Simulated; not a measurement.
# C₂H₄FGaSi: single points with varied inputs, part 2 of 2

Gaussian basis; the settings change from run to run. Earlier steps stand in the parts before.

### Step 7. RPBE/6-31G*

This run has unrestricted orbitals, coordinates scaled by 0.92, D3(BJ) with three-body dispersion.

Input file in.yaml:

```yaml
crystal:
  periodic: [false, false, false]
  atoms:
    - {symbol: F, position_ang: [0.248157, -2.325488, 1.165946]}
    - {symbol: C, position_ang: [0.494962, -1.204086, 0.769285]}
    - {symbol: C, position_ang: [1.411720, -0.657472, 0.204700]}
    - {symbol: Si, position_ang: [0.124512, 0.411071, 0.547551]}
    - {symbol: Ga, position_ang: [-1.308266, 1.011882, -1.031559]}
    - {symbol: H, position_ang: [2.313870, -0.857706, -0.162253]}
    - {symbol: H, position_ang: [0.267461, 1.250638, 1.625434]}
    - {symbol: H, position_ang: [-1.317553, 0.263777, -2.267809]}
    - {symbol: H, position_ang: [-2.234863, 2.107384, -0.851276]}
basis:
  gaussian: {orbitals: "6-31G*"}
magnetization: {spin_polarized: true, initial_magnetization: 0}
hamiltonian: {xc: {name: RPBE}, dispersion: d3bjatm}
output: {forces: true}
```

Command:

```console
> dft run in.yaml --threads 4 --pin off --events-out ev --progress --plain --max-ram 10444MiB
```

Standard output:

```text
Functional definition: RPBE
  name "RPBE"
  cite "Hammer, Hansen & Nørskov, Phys. Rev. B 59, 7413 (1999) doi:10.1103/PhysRevB.59.7413"
  cite "Perdew, Burke & Ernzerhof, Phys. Rev. Lett. 77, 3865 (1996) doi:10.1103/PhysRevLett.77.3865"
  parameter kappa = 0.804
  parameter beta = 0.06672455060314922
  exchange = rpbe_x(kappa = kappa, mu = beta*pi^2/3)
  correlation = pbe_c(beta = beta)
1224 factors; their error is unknown
mean field evaluation 1: about -65085.8017 eV, gradient 4.7e1 eV
mean field evaluation 2: about -65024.5588 eV, gradient 9.7e1 eV
mean field evaluation 4: about -65094.5163 eV, gradient 1.3e1 eV
mean field evaluation 8: about -65095.2692 eV, gradient 9.7e-2 eV
mean field evaluation 16: about -65095.1991 eV, gradient 1.0e-4 eV
mean field -65095.19914456 eV, -2392.2044454517 hartree, gradient 2.8e-5 eV, S^2 0.000000; 0 other end points of the search recorded, 0 dependent functions left out
the calculation of the forces begins
reference -65095.19919418 eV, -2392.2044472754 hartree; 35, 35 occupied and 72, 72 virtual orbitals, 1224 factors
Total energy: -65096.65753622 eV, -2392.2580403569 hartree
Atom 0 at     0.248157    -2.325488     1.165946 Å, force    -2.066398    -7.643977     2.869977 eV/Å
Atom 1 at     0.494962    -1.204086     0.769285 Å, force    -4.401777    -2.025466     2.507826 eV/Å
Atom 2 at     1.411720    -0.657472     0.204700 Å, force     6.460408     3.203995    -3.832103 eV/Å
Atom 3 at     0.124512     0.411071     0.547551 Å, force    -2.817725     4.710263    -0.713515 eV/Å
Atom 4 at    -1.308266     1.011882    -1.031559 Å, force     0.223219     0.045733     0.334304 eV/Å
Atom 5 at     2.313870    -0.857706    -0.162253 Å, force     4.007513    -0.775292    -1.669335 eV/Å
Atom 6 at     0.267461     1.250638     1.625434 Å, force     0.306654     1.901322     2.438241 eV/Å
Atom 7 at    -1.317553     0.263777    -2.267809 Å, force    -0.054674    -1.303947    -2.175406 eV/Å
Atom 8 at    -2.234863     2.107384    -0.851276 Å, force    -1.657221     1.887369     0.240012 eV/Å
Dipole moment:     0.165807    -0.073928     0.014550 e Å
```

It took 2 s on 4 threads of Arm Neoverse V1, shared host.

Largest force 8.422 eV/Å, dipole 0.87 D, ⟨S²⟩ 0.000.

### Step 8. B2PLYP/def2-mTZVP

Options: finite nuclei.

Input file in.yaml:

```yaml
crystal:
  periodic: [false, false, false]
  atoms:
    - {symbol: F, position_ang: [0.269735, -2.527705, 1.267333]}
    - {symbol: C, position_ang: [0.538002, -1.308790, 0.836180]}
    - {symbol: C, position_ang: [1.534478, -0.714643, 0.222499]}
    - {symbol: Si, position_ang: [0.135339, 0.446816, 0.595164]}
    - {symbol: Ga, position_ang: [-1.422029, 1.099871, -1.121260]}
    - {symbol: H, position_ang: [2.515077, -0.932289, -0.176362]}
    - {symbol: H, position_ang: [0.290719, 1.359390, 1.766776]}
    - {symbol: H, position_ang: [-1.432123, 0.286714, -2.465010]}
    - {symbol: H, position_ang: [-2.429199, 2.290635, -0.925300]}
basis:
  gaussian: {orbitals: def2-mTZVP, nuclear_model: gaussian}
hamiltonian: {xc: {name: B2PLYP}}
```

Launched as before.

Standard output:

```text
Functional definition: B2PLYP
  name "B2PLYP"
  cite "Grimme, J. Chem. Phys. 124, 034108 (2006) doi:10.1063/1.2148954"
  cite "Becke, Phys. Rev. A 38, 3098 (1988) doi:10.1103/PhysRevA.38.3098"
  cite "Lee, Yang & Parr, Phys. Rev. B 37, 785 (1988) doi:10.1103/PhysRevB.37.785"
  parameter a = 0.53
  parameter c = 0.27
  exchange = (1 - a)*b88_x + a*exact_x
  correlation = (1 - c)*lyp_c + c*(mp2_os + mp2_ss)
1154 factors; integrals over basis functions are off by at most 8.7e-4 eV
mean field evaluation 1: about -65081.2927 eV, gradient 4.4e1 eV
mean field evaluation 2: about -65081.3682 eV, gradient 4.4e1 eV
mean field evaluation 4: about -65085.5846 eV, gradient 4.7e0 eV
mean field evaluation 8: about -65085.6361 eV, gradient 5.0e-1 eV
mean field evaluation 16: about -65085.6368 eV, gradient 1.3e-4 eV
mean field -65085.63676158 eV, -2391.8530343590 hartree, gradient 2.2e-6 eV, S^2 0.000000; 0 other end points of the search recorded, 0 dependent functions left out
17 core orbitals not correlated: weight in the atoms' cores, before any rotation towards them, 1.000 or more for the frozen orbitals, at most 0.000 for the correlated occupied ones
reference -65085.63694518 eV, -2391.8530411061 hartree; 18, 18 occupied and 92, 92 virtual orbitals, 1154 factors
second order -24.47302417 eV of doubles, -0.00000000 eV of singles
Total energy: -65092.24466170 eV, -2392.0958702095 hartree
```

Run time: 2.5 s. Hardware: 4 threads of Arm Neoverse V1, shared host; peak memory 0.28 GiB.

### Step 9. BHLYP/def2-TZVPD

Options: atoms shaken by 0.15 Å, finite nuclei, relativity set to scalar.

Input file in.yaml:

```yaml
crystal:
  periodic: [false, false, false]
  atoms:
    - {symbol: F, position_ang: [-0.049008, -2.520305, 1.299758]}
    - {symbol: C, position_ang: [0.521374, -1.284654, 1.024532]}
    - {symbol: C, position_ang: [1.563272, -0.924448, 0.104917]}
    - {symbol: Si, position_ang: [-0.027663, 0.431341, 0.531784]}
    - {symbol: Ga, position_ang: [-1.606415, 1.048730, -0.853084]}
    - {symbol: H, position_ang: [2.467051, -0.885598, -0.110767]}
    - {symbol: H, position_ang: [0.203481, 1.528637, 1.868372]}
    - {symbol: H, position_ang: [-1.355095, 0.403382, -2.460459]}
    - {symbol: H, position_ang: [-2.152678, 2.291001, -0.922856]}
basis:
  gaussian: {orbitals: def2-TZVPD, nuclear_model: gaussian}
hamiltonian: {xc: {name: BHLYP}, pseudopotentials: {relativity: scalar}}
```

The command is unchanged.

Standard output:

```text
Functional definition: BHLYP
  name "BHLYP"
  cite "Becke, J. Chem. Phys. 98, 1372 (1993) doi:10.1063/1.464304"
  cite "Becke, Phys. Rev. A 38, 3098 (1988) doi:10.1103/PhysRevA.38.3098"
  cite "Lee, Yang & Parr, Phys. Rev. B 37, 785 (1988) doi:10.1103/PhysRevB.37.785"
  parameter a = 0.5
  exchange = (1 - a)*b88_x + a*exact_x
  correlation = lyp_c
1648 factors; their error is unknown
mean field evaluation 1: about -65526.8614 eV, gradient 4.6e1 eV
mean field evaluation 2: about -65520.4536 eV, gradient 6.3e1 eV
mean field evaluation 4: about -65531.8922 eV, gradient 5.8e0 eV
mean field evaluation 8: about -65531.9575 eV, gradient 1.4e-1 eV
mean field evaluation 16: about -65532.3525 eV, gradient 5.5e-4 eV
mean field -65532.35253392 eV, -2408.2695361975 hartree, gradient 5.5e-5 eV, S^2 0.000000; 0 other end points of the search recorded, 0 dependent functions left out
reference -65532.35275887 eV, -2408.2695444644 hartree; 35, 35 occupied and 212, 212 virtual orbitals, 1648 factors
Total energy: -65532.35275887 eV, -2408.2695444644 hartree
Relativity: scalar
```

Run time: 4.7 s. Hardware: 4 threads of Arm Neoverse V1, shared host; peak memory 0.59 GiB.

### Step 10. PBE-QIDH/cc-pVTZ

This run has high accuracy.

Input file in.yaml:

```yaml
crystal:
  periodic: [false, false, false]
  atoms:
    - {symbol: F, position_ang: [0.269735, -2.527705, 1.267333]}
    - {symbol: C, position_ang: [0.538002, -1.308790, 0.836180]}
    - {symbol: C, position_ang: [1.534478, -0.714643, 0.222499]}
    - {symbol: Si, position_ang: [0.135339, 0.446816, 0.595164]}
    - {symbol: Ga, position_ang: [-1.422029, 1.099871, -1.121260]}
    - {symbol: H, position_ang: [2.515077, -0.932289, -0.176362]}
    - {symbol: H, position_ang: [0.290719, 1.359390, 1.766776]}
    - {symbol: H, position_ang: [-1.432123, 0.286714, -2.465010]}
    - {symbol: H, position_ang: [-2.429199, 2.290635, -0.925300]}
basis:
  gaussian: {orbitals: cc-pVTZ}
hamiltonian: {xc: {name: PBE-QIDH}}
accuracy: high
output: {forces: true}
```

Same command.

Standard output:

```text
Functional definition: PBE-QIDH
  name "PBE-QIDH"
  cite "Brémond, Sancho-García, Pérez-Jiménez & Adamo, J. Chem. Phys. 141, 031101 (2014) doi:10.1063/1.4890314"
  cite "Perdew, Burke & Ernzerhof, Phys. Rev. Lett. 77, 3865 (1996) doi:10.1103/PhysRevLett.77.3865"
  parameter a = 3^(-1/3)
  parameter c = 1/3
  exchange = (1 - a)*pbe_x + a*exact_x
  correlation = (1 - c)*pbe_c + c*(mp2_os + mp2_ss)
3813 factors; integrals over basis functions are off by at most 7.9e-9 eV
mean field evaluation 1: about -65071.8768 eV, gradient 3.5e1 eV
mean field evaluation 2: about -65072.1175 eV, gradient 3.5e1 eV
mean field evaluation 4: about -65075.0546 eV, gradient 3.6e0 eV
mean field evaluation 8: about -65075.1015 eV, gradient 3.7e-1 eV
mean field evaluation 16: about -65075.1020 eV, gradient 6.2e-4 eV
mean field -65075.10196388 eV, -2391.4658876843 hartree, gradient 1.0e-8 eV, S^2 0.000000; 0 other end points of the search recorded, 0 dependent functions left out
17 core orbitals not correlated: weight in the atoms' cores, before any rotation towards them, 1.000 or more for the frozen orbitals, at most 0.000 for the correlated occupied ones
reference -65075.10196521 eV, -2391.4658877330 hartree; 18, 18 occupied and 188, 188 virtual orbitals, 3813 factors
second order -25.75112229 eV of doubles, -0.00000000 eV of singles
the calculation of the forces begins
mean field evaluation 32: about -65074.8491 eV, gradient 1.0e0 eV
Total energy: -65083.68567264 eV, -2391.7813331628 hartree
Atom 0 at     0.269735    -2.527705     1.267333 Å, force     0.056664     0.201571    -0.076401 eV/Å
Atom 1 at     0.538002    -1.308790     0.836180 Å, force    -0.064702    -0.195508     0.083947 eV/Å
Atom 2 at     1.534478    -0.714643     0.222499 Å, force     0.194185    -0.042774    -0.079157 eV/Å
Atom 3 at     0.135339     0.446816     0.595164 Å, force    -0.041821     0.081647     0.050084 eV/Å
Atom 4 at    -1.422029     1.099871    -1.121260 Å, force    -0.071251     0.029906    -0.084252 eV/Å
Atom 5 at     2.515077    -0.932289    -0.176362 Å, force    -0.168666     0.030738     0.070540 eV/Å
Atom 6 at     0.290719     1.359390     1.766776 Å, force    -0.012678    -0.066603    -0.090206 eV/Å
Atom 7 at    -1.432123     0.286714    -2.465010 Å, force     0.000395     0.088402     0.146767 eV/Å
Atom 8 at    -2.429199     2.290635    -0.925300 Å, force     0.107873    -0.127379    -0.021323 eV/Å
Dipole moment:     0.062365     0.262787    -0.136300 e Å
```

It took 57 s on 4 threads of Arm Neoverse V1, shared host; peak memory 1.5 GiB.

Largest force 0.223 eV/Å, dipole 1.45 D.

### Step 11. The runs in one table

```csv
level,charge,multiplicity,geometry,functions,energy (eV),time
BLYP/cc-pVTZ-DK,0,1,relaxed,223,-65650.706,2.5 s
B3LYP/cc-pVTZ,0,1,relaxed,223,-65113.962,20 s
r2SCAN/def2-mTZVPP,0,1,relaxed,145,-65107.454,6 s
B97M-V/pcseg-2,0,3,relaxed,223,-65095.821,27 s
SVWN5/def2-mTZVP,0,1,relaxed,127,-64960.437,0.6 s
RPBE/6-31G*,0,1,scaled,107,-65096.658,2 s
B2PLYP/def2-mTZVP,0,1,relaxed,127,-65092.245,2.5 s
BHLYP/def2-TZVPD,0,1,shaken,247,-65532.353,4.7 s
PBE-QIDH/cc-pVTZ,0,1,relaxed,223,-65083.686,57 s
```

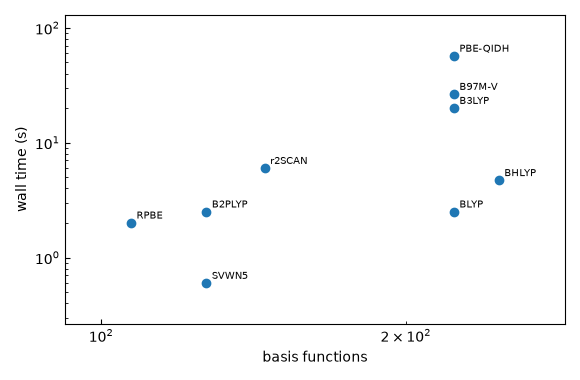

Wall time against the number of basis functions (shared host).

### Step 12. Outcome

The summary covers parts 1 to 2.

| quantity | value |
| --- | --- |
| runs | 9 |
| quickest | SVWN5/def2-mTZVP, 0.6 s |
| slowest | PBE-QIDH/cc-pVTZ, 57 s |
| spread of total energies, same state and geometry | 690.3 eV |
| dipole, same state and geometry | 1.07 to 1.45 D |

**Reading.** Run time spans a factor of 95, from SVWN5/def2-mTZVP to PBE-QIDH/cc-pVTZ. The jobs differ in tasks and options as well as level. Total energies at one charge and spin differ by 690 eV between levels, so only differences within one level mean anything. Some of these runs are scalar-relativistic and others not, which shifts the totals of all-electron atoms past neon by several eV an atom and more; core potentials, where a basis has them, take the core out of the total altogether. At the PBE0-D4/def2-TZVP geometry and in the same state, the sound runs without point charges leave forces up to 1.14 eV/Å (BLYP/cc-pVTZ-DK), against 8.4 eV/Å where the atoms were moved. At that geometry and state the dipole changes by 36 % between the lowest and highest value.
